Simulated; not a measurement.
**How well the gap of Te2Mo (P6_3/mmc) can be computed**

Aim: a best estimate of the quasiparticle gap of Te2Mo (P6_3/mmc), with each correction and its cost laid out.

Main program and level: unnamed code; density functionals, hybrids, G0W0, plane waves, PAW.

**Experimental background.**

- Gap 0.83 ± 0.05 eV: smallest (indirect) gap from electron and hole threshold voltage difference; ionic-liquid gated field-effect transistor; 270 K; film (exfoliated flakes 20-40 nm thick on SiO2/Si) (“Surface transport and band gap structure of exfoliated 2H-MoTe2 crystals”, 2014, arxiv:1407.1219).

- Gap 1.06 eV: direct gap at K (A transition); photoreflectance; 295 K; bulk crystal (commercial Bridgman-grown bulk crystal) (“Photoacoustic and modulated reflectance studies of indirect and direct band gap in van der Waals crystals”, 2017, pmc:5684221).

- Gap 0.88 ± 0.05 eV: indirect optical gap from extrapolated square root of absorption; phonon energy not resolved; optical transmission spectroscopy; 300 K; bulk crystal (exfoliated flakes 32 nm to 20 um thick, from chemical vapour transport crystal) (“Surface transport and band gap structure of exfoliated 2H-MoTe2 crystals”, 2014, arxiv:1407.1219).

- Gap 0.94 eV: indirect optical gap from PL (phonon-assisted emission peak); photoluminescence; 300 K; bulk crystal (thick exfoliated flake, about 50 layers or more) (“Direct versus indirect band gap emission and exciton-exciton annihilation in atomically thin molybdenum ditelluride (MoTe2)”, 2016, arxiv:1602.03071).

- Gap 1.03 eV: direct optical gap (A exciton hot luminescence) from PL; photoluminescence; 300 K; bulk crystal (thick exfoliated flake, about 50 layers or more) (“Direct versus indirect band gap emission and exciton-exciton annihilation in atomically thin molybdenum ditelluride (MoTe2)”, 2016, arxiv:1602.03071).

This is a selection; 1 further report is not listed.

Report form: the programs' logs are mostly left out.

In doubt: masses and optical values from hybrid runs of this build are listed as unsure (step 12), which bears on the screening that GW takes from such a start.

### 1. The structure

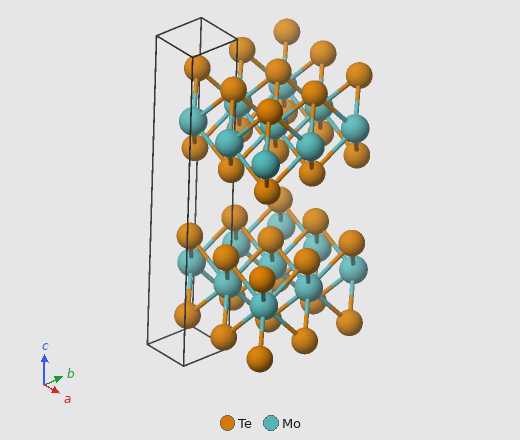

Start, viewed slightly off an axis; tellurium orange, molybdenum teal. 3×3×1 cells are drawn.

As a file:

```cif
data_structure
_symmetry_space_group_name_H-M 'P 1'
_symmetry_Int_Tables_number 1
_cell_length_a 3.5182
_cell_length_b 3.5182
_cell_length_c 13.9736
_cell_angle_alpha 90.000
_cell_angle_beta 90.000
_cell_angle_gamma 120.000
_cell_volume 149.79
loop_
_atom_site_label
_atom_site_type_symbol
_atom_site_fract_x
_atom_site_fract_y
_atom_site_fract_z
_atom_site_occupancy
Te1 Te 0.33333 0.66667 0.62100 1
Te2 Te 0.66667 0.33333 0.12100 1
Te3 Te 0.33333 0.66667 0.87900 1
Te4 Te 0.66667 0.33333 0.37900 1
Mo5 Mo 0.33333 0.66667 0.25000 1
Mo6 Mo 0.66667 0.33333 0.75000 1
```

The cell and positions come from the Crystallography Open Database and are kept as given unless a step says otherwise. Spin-orbit coupling is left out unless a step names it. The default PAW set here is soft_2. Its files were made with PBE.

### 2. PBE bands

Levels along a band path, at the cheap level, show where the edges lie and whether the meshes to come will hold them.

This step: DFT, PBE, plane waves, PAW.

Contents of input.yaml:

```yaml
crystal:
  lattice:
    - [3.5182, 0.0, 0.0]
    - [-1.7591, 3.0468505756, 0.0]
    - [0.0, 0.0, 13.9736]
  atoms:
    - { symbol: Te, position: [0.3333333333, 0.6666666667, 0.621] }
    - { symbol: Te, position: [0.6666666667, 0.3333333333, 0.121] }
    - { symbol: Te, position: [0.3333333333, 0.6666666667, 0.879] }
    - { symbol: Te, position: [0.6666666667, 0.3333333333, 0.379] }
    - { symbol: Mo, position: [0.3333333333, 0.6666666667, 0.25] }
    - { symbol: Mo, position: [0.6666666667, 0.3333333333, 0.75] }
kpoints:
  mp_grid: { grid: [12, 12, 2] }
  band_path:
    path:
      - [[0.0, 0.0, 0.0], [0.5, 0.0, 0.0], [0.33333333, 0.33333333, 0.0], [0.0, 0.0, 0.0], [0.0, 0.0, 0.5], [0.5, 0.0, 0.5], [0.33333333, 0.33333333, 0.5], [0.0, 0.0, 0.5]]
      - [[0.5, 0.0, 0.5], [0.5, 0.0, 0.0]]
      - [[0.33333333, 0.33333333, 0.5], [0.33333333, 0.33333333, 0.0]]
    npoints: 10
hamiltonian:
  xc: pbe
scf:
  occupations: { method: fermi_dirac, width: 0.02 }
  n_extra_bands: 6
output:
  eigenvalues: true
  write_density: true
  write_potential: true
  elf: true
  volumetric_format: npy
```

Started as:

```console
$ dft run input.yaml --threads 3 --pin off --max-ram 92160MiB --backend cuda --events-out ev --progress --plain --runs-dir out --devices 1 --max-vram 13GiB  # rebuilt from the run's record
```

Elapsed: 8.4 s, on 1 × NVIDIA H100 80GB HBM3 (shared by 6 runs) with 3 threads of AMD EPYC 7R13 (Zen 3), shared host; peak memory 1 GiB; 8.5 s of CPU time.

Numbers from this step:

* filled bands: 46
* gap: 0.7093 eV
* valence top at: Γ
* conduction bottom at: k = (0.200, 0.200, 0.000)
* least direct gap: 1.041 eV

The gap is indirect, with the least direct gap 0.33 eV higher.

The electronic bands at the labelled points (eV, zero at the top of the highest nominally filled band):

| point | band 43 | band 44 | band 45 | band 46 | band 47 | band 48 | band 49 | band 50 |
| --- | --- | --- | --- | --- | --- | --- | --- | --- |
| Γ | -1.01 | -1.01 | -0.32 | 0.00 | 2.90 | 2.90 | 3.03 | 3.03 |
| M | -1.01 | -0.96 | -0.60 | -0.31 | 1.26 | 1.32 | 1.46 | 1.79 |
| K | -1.83 | -1.83 | -0.31 | -0.07 | 0.97 | 0.97 | 1.16 | 2.17 |
| Γ | -1.01 | -1.01 | -0.32 | 0.00 | 2.90 | 2.90 | 3.03 | 3.03 |
| A | -1.03 | -1.03 | -0.08 | -0.08 | 2.94 | 2.94 | 2.94 | 2.94 |
| L | -0.97 | -0.97 | -0.46 | -0.46 | 1.29 | 1.29 | 1.64 | 1.64 |
| H | -1.99 | -1.99 | -0.21 | -0.21 | 0.98 | 0.98 | 1.63 | 1.63 |
| A | -1.03 | -1.03 | -0.08 | -0.08 | 2.94 | 2.94 | 2.94 | 2.94 |
| jump to L | -0.97 | -0.97 | -0.46 | -0.46 | 1.29 | 1.29 | 1.64 | 1.64 |
| M | -1.01 | -0.96 | -0.60 | -0.31 | 1.26 | 1.32 | 1.46 | 1.79 |
| jump to H | -1.99 | -1.99 | -0.21 | -0.21 | 0.98 | 0.98 | 1.63 | 1.63 |
| K | -1.83 | -1.83 | -0.31 | -0.07 | 0.97 | 0.97 | 1.16 | 2.17 |

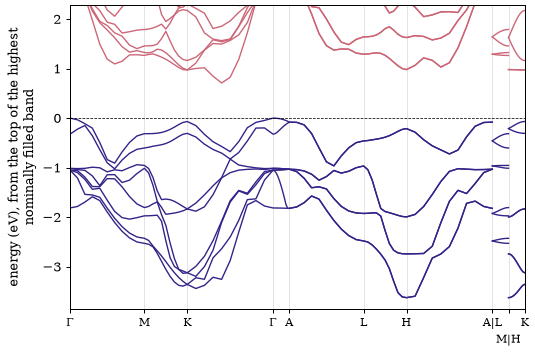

Electronic bands along the path; lines of filled and empty bands in two colours.

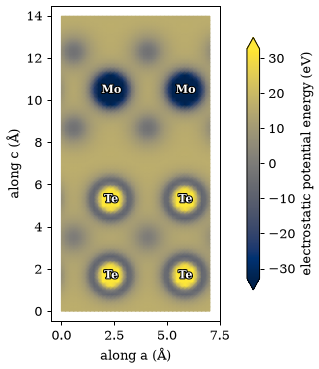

Electrostatic potential energy in the ac plane at fractional y = 0.333, with atoms of Te and Mo within 0.2 Å of it. With pseudopotentials it is smooth inside the atoms' cores, unlike the true potential.

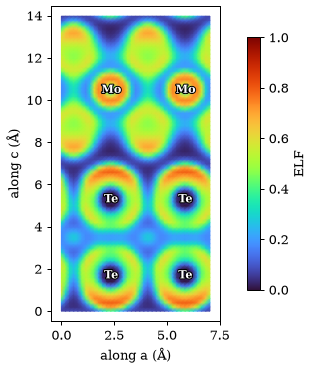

ELF in the ac plane at fractional y = 0.333, with atoms of Te and Mo within 0.2 Å of it. It is the smooth field of the valence electrons, not physical close to the nuclei.

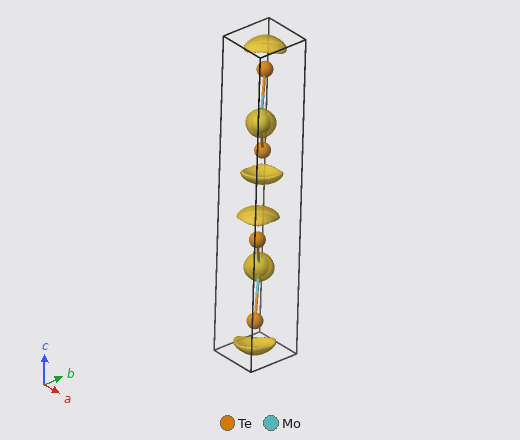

Surface of ELF = 0.71.

### 3. LDA

A second semilocal functional shows how much of the gap hangs on that choice alone.

This step: DFT, LDA, plane waves, PAW.

input.yaml, the sections that differ from step 2:

```yaml
kpoints:
  mp_grid: { grid: [12, 12, 2] }
  band_path:
    path:
      - [0.0, 0.0, 0.0]
      - [0.5, 0.0, 0.0]
      - [0.33333333, 0.33333333, 0.0]
      - [0.0, 0.0, 0.5]
      - [0.5, 0.0, 0.5]
      - [0.33333333, 0.33333333, 0.5]
      - [0.199999998, 0.199999998, 0.0]
    npoints: 1
hamiltonian:
  xc: lda
scf:
  occupations: { method: fixed }
  n_extra_bands: 6
# crystal, output: as in step 2
```

Run time: 8.7 s. Hardware: 1 × NVIDIA H100 80GB HBM3 (shared by 6 runs) with 3 threads; peak memory 0.98 GiB; 11 s of CPU time.

Numbers from this step:

```
gap                  : 0.6822 eV
valence top at       : Γ
conduction bottom at : k = (0.200, 0.200, 0.000)
least direct gap     : 1.034 eV
```

The gap stands −0.03 eV against PBE.

### 4. PBE+SOC

Spin-orbit coupling can split or shift the edges; a non-collinear run measures by how much.

This step: DFT, PBE with spin-orbit coupling, plane waves, PAW.

Changes to input.yaml since step 3:

```diff
@@ -25,6 +25,9 @@
 hamiltonian:
-  xc: lda
+  xc: pbe
 scf:
-  occupations: { method: fixed }
-  n_extra_bands: 6
+  occupations: { method: fermi_dirac, width: 0.02 }
+  n_extra_bands: 12
+magnetization:
+  noncollinear: true
+  spin_orbit: true
 output:
```

It took 14 s on 1 × NVIDIA H100 80GB HBM3 (shared by 6 runs) with 3 threads; peak memory 1.4 GiB; 10 s of CPU time.

This step gave:

| Property | Result |
| --- | --- |
| gap | 0.6943 eV |
| valence top at | Γ |
| conduction bottom at | k = (0.200, 0.200, 0.000) |
| least direct gap | 0.9747 eV |

The gap stands −0.02 eV against PBE.

### 5. HSE06

HSE06 mixes in a quarter of exact exchange at short range. Exchange couples all pairs of k points, which makes a full band path dear, so levels are read on the mesh and at chosen points.

This step: DFT, HSE06, plane waves, PAW.

Changes to input.yaml since step 4:

```diff
@@ -13,3 +13,3 @@
 kpoints:
-  mp_grid: { grid: [12, 12, 2] }
+  mp_grid: { grid: [6, 6, 2] }
   band_path:
@@ -25,14 +25,7 @@
 hamiltonian:
-  xc: pbe
+  xc: hse06
 scf:
-  occupations: { method: fermi_dirac, width: 0.02 }
-  n_extra_bands: 12
-magnetization:
-  noncollinear: true
-  spin_orbit: true
+  occupations: { method: fixed }
+  n_extra_bands: 6
 output:
   eigenvalues: true
-  write_density: true
-  write_potential: true
-  elf: true
-  volumetric_format: npy
```

The job ended after 36 s (1 × NVIDIA H100 80GB HBM3 (shared by 6 runs) with 3 threads; peak memory 1.5 GiB).

This step gave:

* gap: 1.108 eV
* valence top at: Γ
* conduction bottom at: k = (0.200, 0.200, 0.000)
* least direct gap: 1.458 eV

The gap stands +0.40 eV against PBE.

### 6. PBE0

PBE0 keeps its quarter of exact exchange at all distances, which suits crystals with ε∞ near 4 best.

This step: DFT, PBE0, plane waves, PAW.

Changes to input.yaml since step 5:

```diff
@@ -25,3 +25,3 @@
 hamiltonian:
-  xc: hse06
+  xc: pbe0
 scf:
@@ -31 +31,5 @@
   eigenvalues: true
+  write_density: true
+  write_potential: true
+  elf: true
+  volumetric_format: npy
```

Wall time 31 s (1 × NVIDIA H100 80GB HBM3 (shared by 6 runs) with 3 threads); peak memory 1.5 GiB; 65 s of CPU time.

This step gave:

| Property | Result |
| --- | --- |
| gap | 1.745 eV |
| valence top at | Γ |
| conduction bottom at | k = (0.200, 0.200, 0.000) |
| least direct gap | 2.103 eV |

The gap stands +1.04 eV against PBE.

### 7. DDH-PBE0

Here the share of exact exchange is set once to one over ε∞ of the semilocal ground state, the screening that GW applies at long range.

This step: DFT, dielectric-dependent PBE0 (fraction 1/eps_inf of PBE), plane waves, PAW.

Changes to input.yaml since step 6:

```diff
@@ -12,2 +12,3 @@
     - { symbol: Mo, position: [0.6666666667, 0.3333333333, 0.75] }
+  host: atoms
 kpoints:
@@ -25,3 +26,6 @@
 hamiltonian:
-  xc: pbe0
+  xc:
+    exchange: pbe
+    correlation: pbe
+    exx: { coeff: inverse_dielectric }
 scf:
@@ -31,5 +35 @@
   eigenvalues: true
-  write_density: true
-  write_potential: true
-  elf: true
-  volumetric_format: npy
```

Wall time 67 s (1 × NVIDIA H100 80GB HBM3 (shared by 6 runs) with 3 threads); peak memory 2.6 GiB.

This step gave:

```yaml
gap: 0.9476 eV
valence_top_at: Γ
conduction_bottom_at: k = (0.200, 0.200, 0.000)
least_direct_gap: 1.286 eV
exact_exchange_fraction: 0.05901
```

The gap stands +0.24 eV against PBE; the share of exchange is 0.059, one over an ε∞ of 16.9.

### 8. Dielectric tensor

ε∞ sets how strongly the crystal screens. Perturbation theory gives it with local fields and without a sum over empty bands.

This step: dielectric response by perturbation theory, PBE, plane waves, PAW.

Contents of input.yaml:

```yaml
crystal:
  lattice:
    - [3.5182, 0.0, 0.0]
    - [-1.7591, 3.0468505756, 0.0]
    - [0.0, 0.0, 13.9736]
  atoms:
    - { symbol: Te, position: [0.3333333333, 0.6666666667, 0.621] }
    - { symbol: Te, position: [0.6666666667, 0.3333333333, 0.121] }
    - { symbol: Te, position: [0.3333333333, 0.6666666667, 0.879] }
    - { symbol: Te, position: [0.6666666667, 0.3333333333, 0.379] }
    - { symbol: Mo, position: [0.3333333333, 0.6666666667, 0.25] }
    - { symbol: Mo, position: [0.6666666667, 0.3333333333, 0.75] }
kpoints:
  mp_grid: { grid: [9, 9, 2] }
hamiltonian:
  xc: pbe
scf:
  occupations: { method: fixed }
dielectric: {}
```

It took 84 s on 1 × NVIDIA H100 80GB HBM3 (shared by 6 runs) with 3 threads; peak memory 4.5 GiB.

Numbers from this step:

| Item | Value |
| --- | --- |
| stated error of ε∞ | 0.092 |

One over ε∞ averages 0.06, well under the quarter of exact exchange in PBE0, which by this rule of thumb may open the gap too far.

High-frequency dielectric tensor:

```
20.02  0.00  0.00
 0.00 20.02  0.00
 0.00  0.00 10.81
```

### 9. G0W0, 6×6×2 mesh, 170 empty bands, screening to 63 eV

G0W0 replaces the xc potential by the self-energy, built once from these orbitals. Only a window of levels is corrected, while the sums run over the empty bands that the input names.

This step: G0W0 on PBE, plane waves, PAW.

Changes to input.yaml since step 8:

```diff
@@ -13,3 +13,3 @@
 kpoints:
-  mp_grid: { grid: [9, 9, 2] }
+  mp_grid: { grid: [6, 6, 2] }
 hamiltonian:
@@ -18,2 +18,7 @@
   occupations: { method: fixed }
-dielectric: {}
+gw:
+  n_empty_bands: 170
+  ecut_chi: 63
+  qp_bands: [v2, c2]
+  qp_kpoints: band_edges
+  screening: { model: contour_deformation }
```

It took 18 s on 1 × NVIDIA H100 80GB HBM3 (shared by 6 runs) with 3 threads; peak memory 1.3 GiB; 23 s of CPU time.

Numbers from this step:

- bands summed: 216
- RPA ε∞ on this mesh (eigenvalues): 10.74, 20.16, 20.16
- plane waves in the screening matrix: 163
- G0W0 gap on the mesh: 0.9466 eV
- k of the valence top: 0, 0, 0
- k of the conduction bottom: 0.1667, 0.1667, 0
- starting gap on the mesh: 0.8260 eV
- least direct G0W0 gap on the computed points: 1.309 eV

The gap on the mesh goes from 0.83 eV to 0.95 eV, a correction of +0.12 eV. Between the two edge states, bare exchange in place of the xc potential would open the gap by 4.04 eV, and correlation takes back 3.92 eV. The start differs from the 0.71 eV found before because this mesh misses an edge.

### 10. G0W0, 6×6×2 mesh, 481 empty bands, screening to 126 eV

Another rung: the empty bands reach about as high as the screening cutoff, so the two stay in balance.

Changes to input.yaml since step 9:

```diff
@@ -19,4 +19,4 @@
 gw:
-  n_empty_bands: 170
-  ecut_chi: 63
+  n_empty_bands: 481
+  ecut_chi: 126
   qp_bands: [v2, c2]
```

Run time: 39 s. Hardware: 1 × NVIDIA H100 80GB HBM3 (shared by 6 runs) with 3 threads; peak memory 2.1 GiB; 64 s of CPU time.

Numbers from this step:

* bands summed: 527
* RPA ε∞ on this mesh (eigenvalues): 10.68, 19.66, 19.66
* plane waves in the screening matrix: 499
* G0W0 gap on the mesh: 0.9960 eV
* k of the valence top: 0, 0, 0
* k of the conduction bottom: 0.1667, 0.1667, 0
* starting gap on the mesh: 0.8260 eV
* least direct G0W0 gap on the computed points: 1.310 eV

Against the run with 6×6×2 mesh, 170 empty bands, screening to 63 eV, the gap moves by +0.05 eV.

### 11. G0W0, 6×6×2 mesh, 1035 empty bands, screening to 210 eV

Changes to input.yaml since step 10:

```diff
@@ -19,4 +19,4 @@
 gw:
-  n_empty_bands: 481
-  ecut_chi: 126
+  n_empty_bands: 1035
+  ecut_chi: 210.0
   qp_bands: [v2, c2]
```

Wall time 100 s (1 × NVIDIA H100 80GB HBM3 (shared by 6 runs) with 3 threads); peak memory 4.5 GiB.

Numbers from this step:

```
bands summed                                 : 1081
RPA ε∞ on this mesh (eigenvalues)            : 10.65, 19.51, 19.51
plane waves in the screening matrix          : 999
q-points in the mesh                         : 72
G0W0 gap on the mesh                         : 1.018 eV
k of the valence top                         : 0, 0, 0
k of the conduction bottom                   : 0.1667, 0.1667, 0
starting gap on the mesh                     : 0.8260 eV
Z at the valence top                         : 0.7209
Z at the conduction bottom                   : 0.7346
least direct G0W0 gap on the computed points : 1.305 eV
```

Against the run with 6×6×2 mesh, 481 empty bands, screening to 126 eV, the gap moves by +0.02 eV.

Limits: finite bands, cutoff and mesh; no spin-orbit coupling; coarse k mesh. v1 is the top filled band, c1 the lowest empty one. Levels before and after the correction, in eV, zero at the valence-band top of each column:

|  | conduction bottom | valence top |
| --- | --- | --- |
| Kohn-Sham | 0.83 | 0.00 |
| G0W0 | 1.02 | 0.00 |

|  | level | occupation | energy (eV) |
| --- | --- | --- | --- |
| Kohn-Sham | Γ v2 | 2 | -0.323 |
| Kohn-Sham | Γ v1 | 2 | 0.000 |
| Kohn-Sham | Γ c1-c2 | 0 | 2.902 |
| Kohn-Sham | (0.167 0.167 0) v2 | 2 | -0.825 |
| Kohn-Sham | (0.167 0.167 0) v1 | 2 | -0.676 |
| Kohn-Sham | (0.167 0.167 0) c1 | 0 | 0.826 |
| Kohn-Sham | (0.167 0.167 0) c2 | 0 | 1.570 |
| G0W0 | Γ v2 | 2 | -0.753 |
| G0W0 | Γ v1 | 2 | 0.000 |
| G0W0 | Γ c1-c2 | 0 | 3.010 |
| G0W0 | (0.167 0.167 0) v2 | 2 | -0.798 |
| G0W0 | (0.167 0.167 0) v1 | 2 | -0.673 |
| G0W0 | (0.167 0.167 0) c1 | 0 | 1.018 |
| G0W0 | (0.167 0.167 0) c2 | 0 | 1.776 |

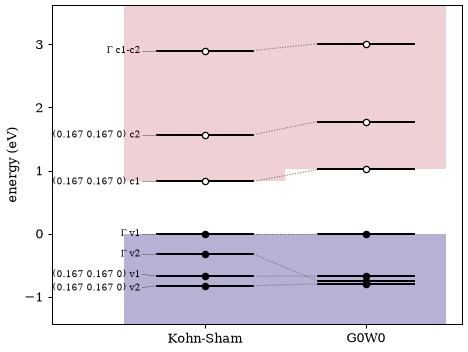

Levels before and after the correction. Shaded: valence and conduction bands. Filled marks are occupied levels, open marks empty ones.

How the two edges are built up, in eV (the quasiparticle level is the starting level plus Σx plus Σc less Vxc):

| run | edge | start | Σx | Σc | Vxc | Z | QP |
| --- | --- | --- | --- | --- | --- | --- | --- |
| 216 bands | valence top | 12.48 | -18.83 | 0.70 | -18.52 | 0.73 | 12.88 |
| 216 bands | conduction bottom | 13.30 | -13.10 | -3.22 | -16.84 | 0.74 | 13.82 |
| 527 bands | valence top | 12.48 | -18.83 | 0.32 | -18.52 | 0.72 | 12.49 |
| 527 bands | conduction bottom | 13.30 | -13.10 | -3.56 | -16.84 | 0.74 | 13.48 |
| 1081 bands | valence top | 12.48 | -18.83 | 0.16 | -18.52 | 0.72 | 12.33 |
| 1081 bands | conduction bottom | 13.30 | -13.10 | -3.69 | -16.84 | 0.73 | 13.35 |

### 12. G0W0@HSE06, 6×6×2 mesh, 1035 empty bands, screening to 210 eV

The same correction from a different start measures what one shot leaves open.

This step: G0W0 on HSE06, plane waves, PAW.

Changes to input.yaml since step 11:

```diff
@@ -15,3 +15,3 @@
 hamiltonian:
-  xc: pbe
+  xc: hse06
 scf:
```

The job ended after 5 min (1 × NVIDIA H100 80GB HBM3 (shared by 6 runs) with 3 threads; peak memory 4.7 GiB; 7.2 min of CPU time).

This step gave:

```yaml
bands_summed: 1081
rpa_eps_infinity_on_this_mesh_eigenvalues: 8.233, 14.96, 14.96
plane_waves_in_the_screening_matrix: 999
g0w0_gap_on_the_mesh: 1.189 eV
k_of_the_valence_top: 0, 0, 0
k_of_the_conduction_bottom: 0.1667, 0.1667, 0
starting_gap_on_the_mesh: 1.238 eV
least_direct_g0w0_gap_on_the_computed_points: 1.438 eV
```

Against the run with 6×6×2 mesh, 1035 empty bands, screening to 210 eV on PBE, the gap moves by +0.17 eV, while the start moved by +0.41 eV.

[end of part 1 of 2]

[Paths, hosts, dates, memory and timing lines, banners, echoed tables and standing remarks are left out of the program output.]

[Logs are printed without paths, hosts, clocks, repeated set-up lines and the standing remarks that a program may print on its own settings, such as how far it seeks lower states.]

[Runs of the session that timed out or met a known fault of the program may be left out.]

[Cells called generated may have been cut or substituted from an entry of the Crystallography Open Database or the Materials Project.]

[Hosts, paths, dates, database ids (printed as entryN), source tags and the programs' standing remarks are cut or masked in the printed files.]
